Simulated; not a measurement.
# Bands of KTaO₃ along high-symmetry lines by PBEsol and r²SCAN

KTaO₃, cubic, space group Pm3̄m (No. 221), with a = 3.984 Å. The same cell and path were run with PBEsol and r²SCAN. Each set has its zero at its own valence-band top.

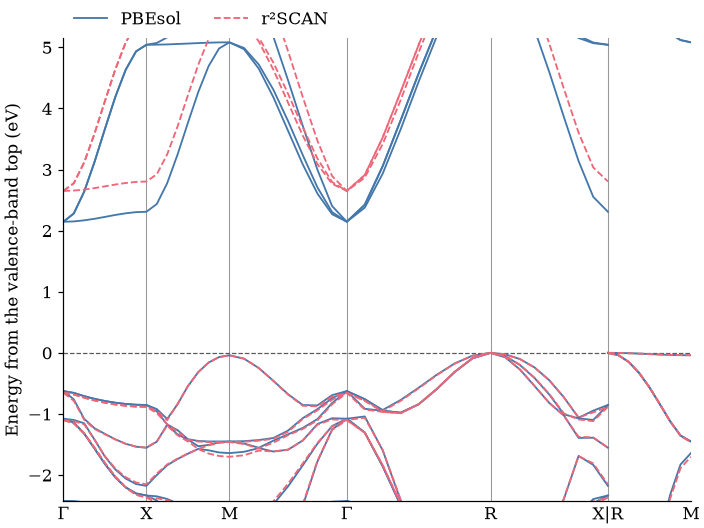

```
functional  gap on the path (eV)  smallest vertical gap (eV)  valence top  conduction bottom
    PBEsol                  2.15                        2.77            R                  Γ
    r²SCAN                  2.65                        3.30            R                  Γ
```

r²SCAN gives the widest gap on this path, 2.65 eV, and PBEsol the narrowest, 2.15 eV: 0.50 eV apart. Both band edges stay at the same points. The run leaves out spin–orbit coupling, which for Ta splits and shifts bands noticeably.

Unless a measurement is named, the values are calculated.

What the underlying runs cost (SCF, dense-mesh levels and bands, from a saved state, KTaO3, 5 atoms, k-mesh 6×6×6, cutoff 600 eV, dense mesh 12×12×12), all on 4 threads of Arm Neoverse V2, shared host:

| level | wall time |
| --- | --- |
| PBEsol | 2.9 s |
| r2SCAN | 4.4 s |

Each time is that of one step. Some steps read the files of earlier runs, which need not all be listed here.
